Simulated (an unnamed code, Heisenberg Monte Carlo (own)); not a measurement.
**EuSe: the spin model worked by hand**

The couplings of EuSe come from one DFT run. What ordering temperature do they give in mean field, and can the program's values be reproduced by hand?

Program: the unnamed code. Level of theory: PBEsol with U = 6 eV on Eu f; plane-wave spin-polarised DFT, collinear, default PAW files, exchange couplings from one run's states. Results are calculated unless marked as measured.

In doubt: couplings from runs with rigid moments are approximate, which bears on exchange couplings and what follows from them.

### Step 1. The starting structure

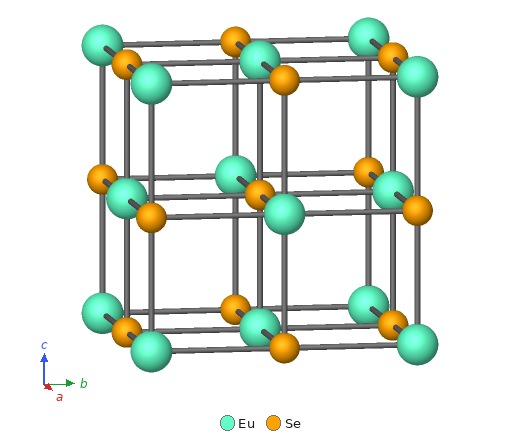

The cell as given, slightly off an axis (europium green, selenium orange). This picture shows the conventional cell, with its axes. Some periodic images of atoms are drawn too.

### Step 2. What the run gave

File input.yaml:

```yaml
crystal:
  lattice:
    - [0.0, 3.0955, 3.0955]
    - [3.0955, 0.0, 3.0955]
    - [3.0955, 3.0955, 0.0]
  atoms:
    - { symbol: Eu, position: [0.0, 0.0, 0.0], spin: 6.9 }
    - { symbol: Se, position: [0.5, 0.5, 0.5] }
magnetization:
  spin_polarized: true
kpoints:
  mp_grid: { grid: [8, 8, 8] }
  band_path:
    path:
      - [0.0, 0.0, 0.0]
      - [0.5, 0.0, 0.5]
      - [0.625, 0.25, 0.625]
      - [0.375, 0.375, 0.75]
      - [0.0, 0.0, 0.0]
      - [0.5, 0.5, 0.5]
      - [0.5, 0.25, 0.75]
    npoints: 11
hamiltonian:
  xc: pbesol
  hubbard: { sites: [{ species: Eu, l: f, u_eff: 6.0 }] }
scf:
  occupations: { method: fermi_dirac, width: 0.02 }
  lower_state_search: "off"
output:
  write_bands: true
  eigenstates:
    nscf_kmesh: { grid: [8, 8, 8] }
    top_band: c51
    exchange_couplings: { magnetic: [{ species: Eu }] }
checkpoint:
  read: ground.run
```

Started as:

```sh
$ dft run input.yaml --threads 2 --pin off --max-ram 5120MiB --backend cpu --events-out ev --progress --plain --runs-dir out
```

Numbers of over 12 decimals in the logs are rounded to 6 here.

Log:

```text
[...]
k-point 0 ↑: bands = [... 13 lower, 7.7680, 7.9340, 7.9340, 7.9340, 9.1399, 9.1399, 9.1399, 10.9271, ... 3 higher]
  k-point 1 ↑: bands = [... 13 lower, 7.7791, 7.9152, 7.9152, 7.9348, 8.5949, 8.8274, 8.8274, 11.4338, ... 3 higher]
  k-point 2 ↑: bands = [... 13 lower, 7.8017, 7.8725, 7.8725, 7.9364, 8.1313, 8.3204, 8.3204, 11.7760, ... 3 higher]
  k-point 28 ↓: bands = [... 13 lower, 12.8388, 12.8388, 14.3923, 15.0719, 16.0865, 18.1363, 18.1363, 18.2904, ... 3 higher]
Occupation matrices written to <dir>
[key lines of the parts left out:]
SCF converged after 2 iterations
Magnetization: 7.0000 μB (20.0000 up, 13.0000 down)
Free energy (F): -14092.479253 eV
Fermi energy:    9.479437 eV
```

The job ended after 90 s (2 threads of Arm Neoverse V2, shared host; peak memory 2.6 GiB; 2.9 min of CPU time).

This run about the ferromagnetic state, at constrained moments, gave the couplings below. The convention is E = −Σ J_ij e_i·e_j over ordered pairs of unit vectors, so every pair counts twice and J > 0 favours parallel moments. The Eu atoms that carry the moments see the same couplings, so one of them stands for all; s is +1 for neighbours whose moment is parallel in this state and −1 for opposed ones.

```csv
distance (Å),neighbours z,s,J (meV)
4.38,12,+1,0.331
6.19,6,+1,-0.203
```

Shells beyond 6.19 Å are left out: from this cut on the running sum stays, over the next shells, within 2.5 % of the sum out to 10.7 Å, so closeness to the program's value is partly built in; the exercise shows the formula.

### Step 3. The molecular field

In mean field each spin sees h = 2 J₀ m along its own direction, with J₀ = Σ z s J (the 2 comes from counting each pair twice). For classical unit spins m = coth x − 1/x with x = h/k_BT, which is x/3 for small x, so order sets in at k_BT = 2 J₀/3.

| distance (Å) | z × s × J | term (meV) | running J₀ (meV) | 2 J₀/3k_B (K) |
| --- | --- | --- | --- | --- |
| 4.38 | 12 × (+1) × (0.331) | 3.97 | 3.97 | 30.7 |
| 6.19 | 6 × (+1) × (-0.203) | -1.22 | 2.75 | 21.3 |

With k_B = 0.08617 meV/K: T = 2 × 2.754 / (3 × 0.08617) = 21.3 K. The program, summing all shells, gives 21.4 K.

### Step 4. A magnon energy

A small precession e_i ∝ exp(iq·R_i) about the ferromagnet obeys ħω(q) = (2g/μ)[J(0) − J(q)], without damping, with g = 2, μ = 6.998 the moment in Bohr magnetons that a rotation carries, and J(q) = Σ J cos(q·R). At the point X, q = (0.500, 0.000, 0.500) in fractions of the reciprocal vectors:

| distance (Å) | z | Σ cos(q·R) | (z − Σ cos) × J (meV) |
| --- | --- | --- | --- |
| 4.38 | 12 | -4.00 | 5.30 |
| 6.19 | 6 | 6.00 | 0 |

The sum is 5.30 meV, so ħω = 4 × 5.296 / 6.998 = 3.03 meV. The program's branch has 3.03 meV there.

### Step 5. A check against total energies

The energy of a collinear order is −Σ z s J a spin, with the signs s of that order. Summed by program over every pair out to 10.7 Å, against the free energies of self-consistent runs at a smearing of 0.02 eV (meV a magnetic atom, above «ferro +»; q in fractions of the reciprocal vectors of the smallest cell):

| typed order | from the couplings | self-consistent | largest moment (μB) |
| --- | --- | --- | --- |
| antiferro q=(0,0,1/2) +− | 1.54 | 1.05 | 6.90 |
| antiferro q=(0,1/2,1/2) +− | 5.31 | 5.06 | 6.89 |

### Step 6. Summary of results

```json
{
  "J₀ from the table": "2.75 meV",
  "mean-field temperature by hand": "21.3 K",
  "mean-field temperature of the program": "21.4 K",
  "magnon at X, by hand and by the program": "3.03 and 3.03 meV"
}
```

**Reading.** The table gives J₀ = 2.75 meV and a mean-field temperature of 21.3 K, 0.25 % from the program's value. Summed by distance, the neighbours at 4.38 Å support the order most, with 3.97 meV. The negative terms, 1 of 2, work against the order and lower J₀ by 1.22 meV together. The couplings miss the energies of the other orders by up to 47 %; leaving out the last 1 Å of pairs moves the sums by up to 0.0301 meV. Fluctuations lower the estimate: 11.6 K by Tyablikov, 13.3 K by Monte Carlo (own code), smoothed heat-capacity peak and 14.9 K by its susceptibility peak, against 21.4 K in mean field.

Caveats: In sibling runs with other settings (the kind of rotation and doping; 3 of 7 at rigid moments) the mean-field temperature, where this order stays the lowest by its couplings, runs from 16.5 to 114 K; it is not, or not firmly, in 3 (+0.1 electrons a cell, -0.5 electrons a cell and +0.5 electrons a cell). This exercise is set only for crystals whose listed pairs give the program's mean-field value within 4 %, so that agreement is no test of the method. Temperatures are for classical spins of fixed length. Couplings of f moments are uncertain: rigid ones can be several times the constrained ones, and both can miss. Leaving out the upper third of the empty bands moves the rigid couplings of this run by 20 % of the largest, so the sums are far from converged. The cell is a database entry; whether it is the phase that this substance takes at low temperature was not checked, so the results belong to this structure alone. Left out of this account: 2 Monte Carlo runs that failed a check (kept pairs that miss the full mean field or do not join the spins in all directions, a cold end out of equilibrium, or a doubtful anisotropy). The program's own search for lower states was off in the run that this rests on. The 4f shell is half filled, so it carries no orbital moment to first order.

[Logs and program files are shortened in this print: banners, set-up blocks, solver, clock and traceback lines can be left out without a mark of their own.]

[Logs are printed without paths, hosts, clocks, repeated set-up lines and the standing remarks that a program may print on its own settings, such as how far it seeks lower states.]

[Hosts, paths, dates, database ids (printed as entryN), source tags and the programs' standing remarks are cut or masked in the printed files.]

[Where a cell is said to come from a database of computed structures, the database is the Materials Project.]
